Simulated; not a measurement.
# Single-point calculation of Al₂BH₄Cl₃O₅

System: Al₂BH₄Cl₃O₅.
Method: RKS PBE0-D4/def2-TZVPP.

The geometry is a transition state. The reaction was set up to form B1–O6 and Cl2–H5 and to break B1–Cl2 and H5–O6 (atoms counted from 1 in the order of the input); sticks are drawn by distance alone. The geometry comes from this level: PBE0-D4/def2-TZVP.

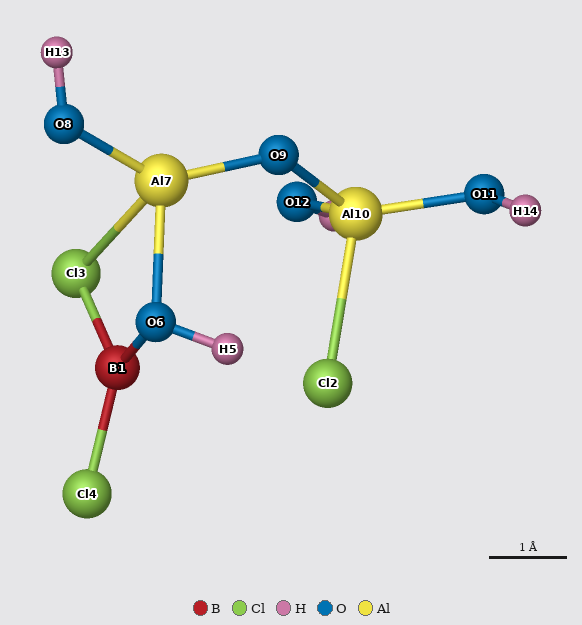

**Figure 1.** The input geometry (ball-and-stick view, seen at a tilt; atoms are numbered from 1 in the order of the input). Sticks mark near contacts. Bond lengths as drawn: Al–Cl 2.34 to 2.52 Å, Al–O 1.64 to 1.91 Å, B–Cl 1.71 to 1.77 Å, B–O 1.41 Å and H–O 0.95 to 1.01 Å.

**Input file**
```yaml
crystal:
  periodic: [false, false, false]
  atoms:
    - {symbol: B, position_ang: [-1.750551, 1.299276, 0.378810]}
    - {symbol: Cl, position_ang: [-0.850798, -0.985020, 1.689192]}
    - {symbol: Cl, position_ang: [-1.652697, 0.962549, -1.359974]}
    - {symbol: Cl, position_ang: [-3.230356, 1.506550, 1.210248]}
    - {symbol: H, position_ang: [-0.316929, 0.997701, 1.603700]}
    - {symbol: O, position_ang: [-0.489266, 1.678985, 0.884086]}
    - {symbol: Al, position_ang: [0.706337, 1.344140, -0.561510]}
    - {symbol: O, position_ang: [1.101571, 2.824719, -1.235821]}
    - {symbol: O, position_ang: [1.388166, -0.126592, -0.304964]}
    - {symbol: Al, position_ang: [0.647320, -1.671946, 0.026017]}
    - {symbol: O, position_ang: [1.590850, -2.926258, 0.691647]}
    - {symbol: O, position_ang: [-0.350088, -2.077745, -1.314301]}
    - {symbol: H, position_ang: [1.831072, 2.990429, -1.828717]}
    - {symbol: H, position_ang: [2.050288, -2.844843, 1.523896]}
    - {symbol: H, position_ang: [-0.674919, -2.972046, -1.402209]}
basis:
  gaussian: {orbitals: def2-TZVPP}
hamiltonian: {xc: pbe0, dispersion: d4}
output: {orbitals: {seedname: orbitals}}
```

Launched with:
```bash
dft run in.yaml --threads 4 --pin off --events-out ev --progress --plain --max-ram 66560MiB --backend cuda --devices 0, --max-vram 37GiB
```

**Log**
```
Functional definition: PBE0
  name "PBE0"
  cite "Adamo & Barone, J. Chem. Phys. 110, 6158 (1999) doi:10.1063/1.478522"
  cite "Perdew, Burke & Ernzerhof, Phys. Rev. Lett. 77, 3865 (1996) doi:10.1103/PhysRevLett.77.3865"
  parent pbe
  parameter a = 0.25
  parameter kappa = 0.804
  parameter beta = 0.06672455060314922
  exchange = (1 - a)*pbe_x(kappa = kappa, mu = beta*pi^2/3) + a*exact_x
  correlation = pbe_c(beta = beta)
2735 factors; their error is unknown
mean field evaluation 1: about -61704.2373 eV, gradient 1.2e2 eV
mean field evaluation 2: about -61596.7296 eV, gradient 2.3e2 eV
mean field evaluation 4: about -61727.3939 eV, gradient 1.5e1 eV
mean field evaluation 8: about -61727.8862 eV, gradient 2.7e-1 eV
mean field evaluation 16: about -61728.0278 eV, gradient 8.8e-4 eV
mean field -61728.02780228 eV, -2268.4631809739 hartree, gradient 5.1e-5 eV, S^2 0.000000; 0 other end points of the search recorded, 0 dependent functions left out
reference -61728.02784785 eV, -2268.4631826483 hartree; 63, 63 occupied and 389, 389 virtual orbitals, 2735 factors
Total energy: -61728.58952559 eV, -2268.4838239246 hartree
```

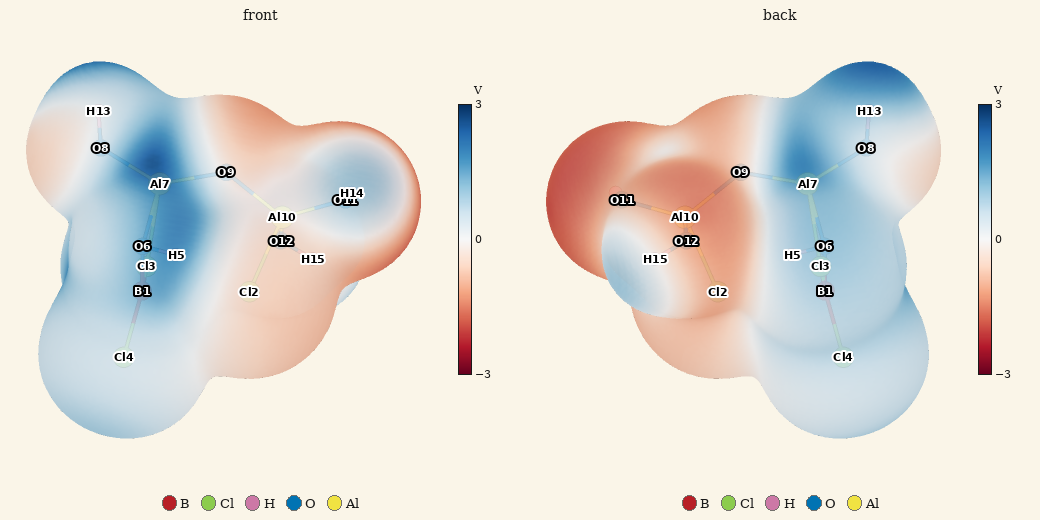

**Figure 2.** The molecular electrostatic potential painted on the density surface at 0.001 e/bohr³, seen face on and from behind; the colour scale runs from red (negative) to blue (positive). A positive charge is drawn to the negative regions and a negative charge to the positive ones.

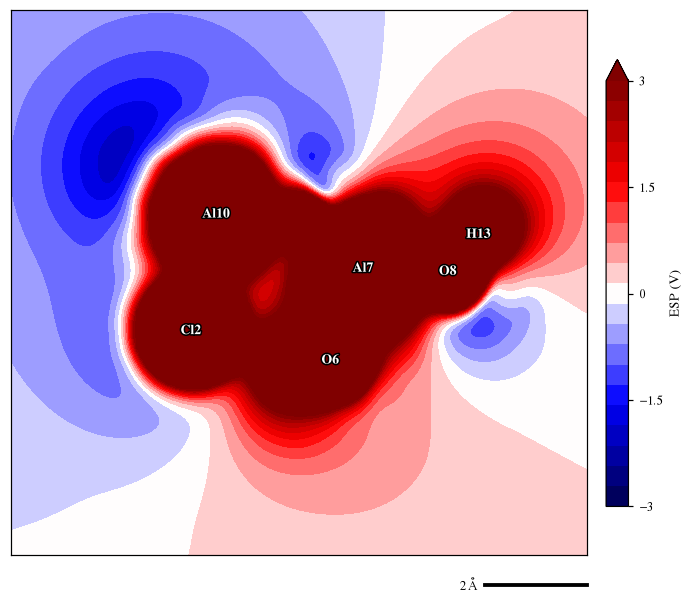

**Figure 3.** Electrostatic potential on the plane of atoms O6, Al7 and O8. The section cuts through Cl, O, Al and H sites.

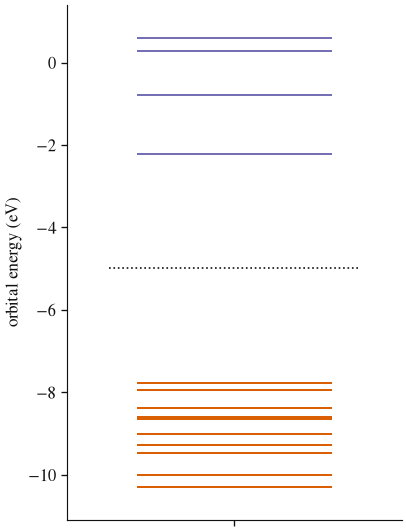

**Figure 4.** Orbital energies near the frontier; the dotted line parts filled from empty levels, and levels within 0.02 eV of each other stand side by side. Highest filled −7.77 eV, lowest empty −2.21 eV, 5.56 eV apart.

**Summary**

| quantity | value |
| --- | --- |
| outcome | converged |
| total energy | −61728.5895 eV |
| mean-field energy | −61728.0278 eV |
| dispersion energy | −0.5617 eV |
| SCF solution under orbital rotations | stable |
| HOMO | −7.77 eV |
| LUMO | −2.21 eV |
| hardware | 4 CPU threads and a GPU, shared host |
| wall time | 6 s (CPU time 5.6 s) |
| peak memory | 0.95 GiB |

Hardware: one NVIDIA H100 GPU, with 4 threads of AMD EPYC 7R13. The machine and GPU were shared with other jobs. The program was a development build.
